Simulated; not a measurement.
ReW₃. A set of calculations on one system.

Space group Pm-3n. The cell comes from a database of computed structures, not from a measurement.

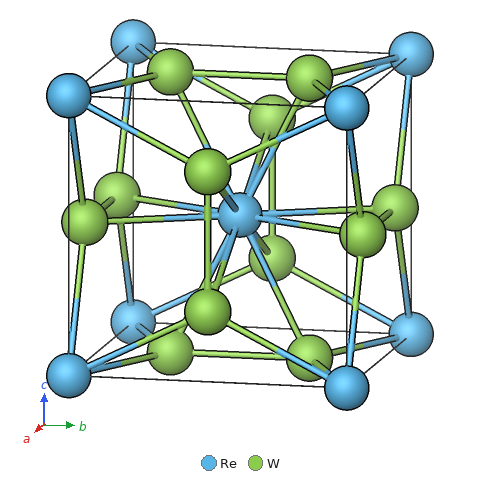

The conventional cell.

```
Re W
1.0
     5.02230    0.00000    0.00000
     0.00000    5.02230    0.00000
     0.00000    0.00000    5.02230
Re W
2 6
Direct
  0.00000 0.00000 0.00000
  0.50000 0.50000 0.50000
  0.25000 0.00000 0.50000
  0.75000 0.00000 0.50000
  0.50000 0.25000 0.00000
  0.50000 0.75000 0.00000
  0.00000 0.50000 0.25000
  0.00000 0.50000 0.75000
```

Level of theory: DFT r2SCAN, scalar-relativistic, plane waves, PAW.

Core electrons are frozen (PAW), so the maps are meaningful between the atoms, not at the nuclei.

## 1. Bonding charge

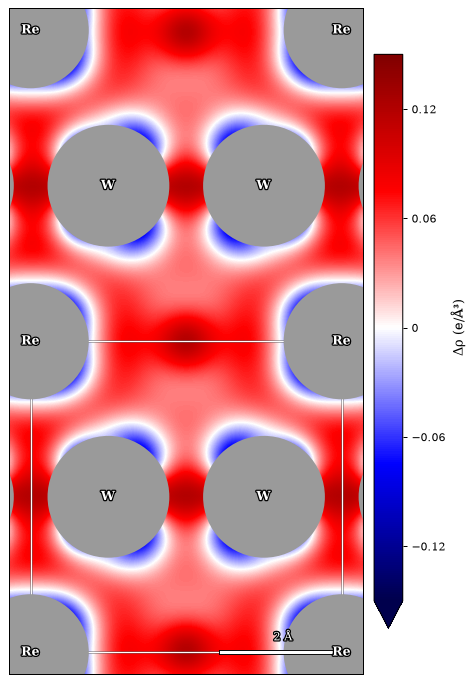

Deformation density (self-consistent density less superposed neutral spherical atoms): a map on the (100) plane of the conventional cell, with grey discs over the atomic cores. Cores are masked to 0.9 Å (Re) and 1.0 Å (W).

Question: Read the map: where is density gained and where lost?

Answer: W–W (2.51 Å): Δρ is +0.12 e/Å³ at the midpoint, where it peaks: a build-up of bond charge.
- Re–W (2.81 Å): Δρ is +0.05 e/Å³ at the midpoint.
- Over the whole cell, outside the masked cores, the largest gain, 0.12 e/Å³, lies 1.3 Å from a tungsten nucleus, and the largest loss lies at the edge of the masked core of W.
- The rearranged charge, half the integral of |Δρ|, is about 0.33 e an atom.
- Bader charges: Re −0.94 and W +0.31 e. Among metals such charges hang on how the charge between the atoms is shared out.

## 2. States by energy

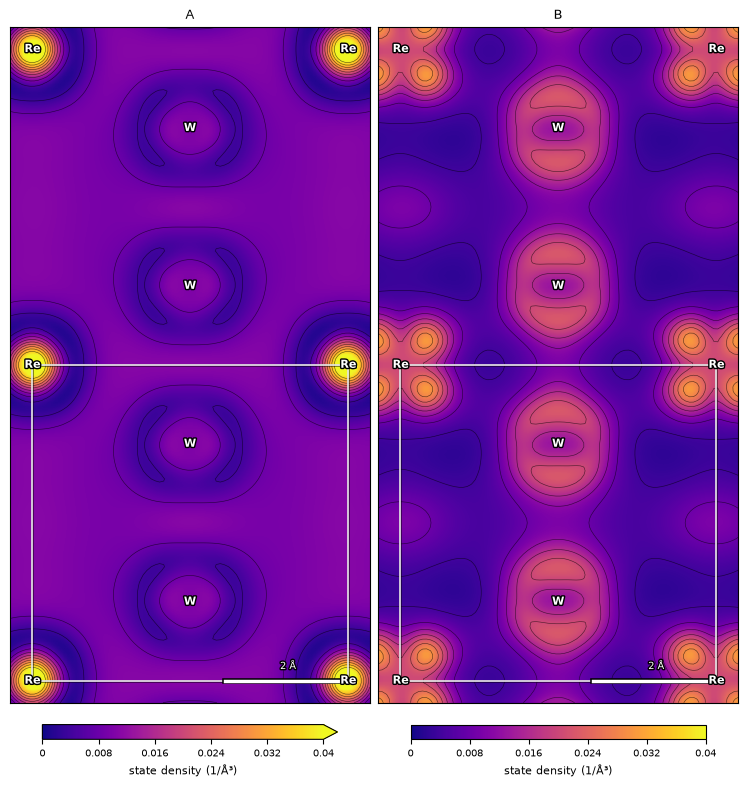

ReW₃: densities of the states in two energy windows, on the (010) plane of the conventional cell.

Question: Match the panels to the energy ranges (zero at the Fermi level): −10.2 to −6.8 eV and −0.25 to +0.25 eV.

Answer: Panel A: −10.2 to −6.8 eV, the lower third of the occupied valence band, mainly W 6s (60 %), Re 6s (20 %) and W 5d (10 %).
Panel B: −0.25 to +0.25 eV, the states at the Fermi level, mainly W 5d (70 %) and Re 5d (25 %).
The characters are Löwdin shares on a minimal set of atomic orbitals.

## 3. Change of volume

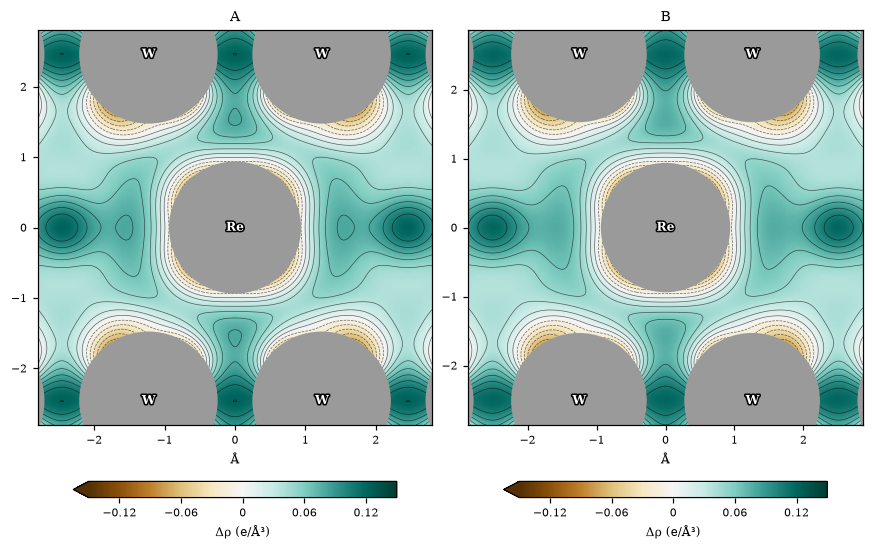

ReW₃: deformation density on the (010) plane of the conventional cell at two volumes, with the same fractional coordinates and one colour scale. Grey discs cover the cores. Panel A has 94 % of the volume of panel B.

Question: How do bonds, bonding charge and pressure respond to this change of volume?

Answer: From B to A, W–W goes from 2.51 to 2.46 Å, and Δρ at its midpoint from +0.119 to +0.122 e/Å³. From B to A, Re–W goes from 2.81 to 2.75 Å, and Δρ at its midpoint stays at +0.05 e/Å³. The pressure is −2 GPa in B and 21 GPa in A. The rearranged charge is 0.33 e an atom in B and 0.32 e in A.

## 4. Moving an atom

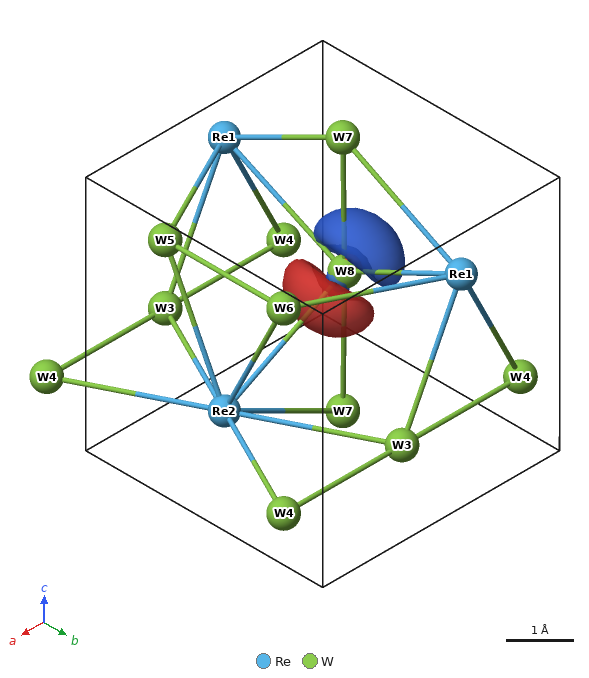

ReW₃: one atom of the 8-atom cell (and its periodic copies) was moved a little. Density after less density before, blue at +0.15 and red at −0.15 e/Å³, seen along [111]; cell a = 5.02 Å, b = 5.02 Å, c = 5.02 Å, α = 90.00°, β = 90.00°, γ = 90.00°. The lobes lie largely inside the PAW sphere, where the density is a smoothed one.

Question: Which atom moved, and which way?

Answer: W8 moved towards the blue lobe, up and to the right in the picture. In the run the shift was 0.05 Å along [−1 0 1] in the axes of the cell drawn.

Question: What restoring force does the calculation give for this move?

Answer: The force on it changes by 0.73 eV/Å along the move, against it: a stiffness of about 15 eV/Å² for this sublattice shift.

## 5. Putting it together

The two pressures give a mean stiffness −ΔP/Δln V of about 369 GPa over this range, with the atoms held at their fractional positions.

Timing: 4 timed runs behind this (inputs of 8 atoms) needed 22 s to 3.6 min of wall time each, on 2 threads of Intel Xeon at 2.7 GHz. Launch command: `dft run input.yaml --threads 2 --pin off --max-ram 4096MiB --backend cpu --events-out ev --progress --plain --runs-dir out`. The hosts were shared, and the program was a development build.
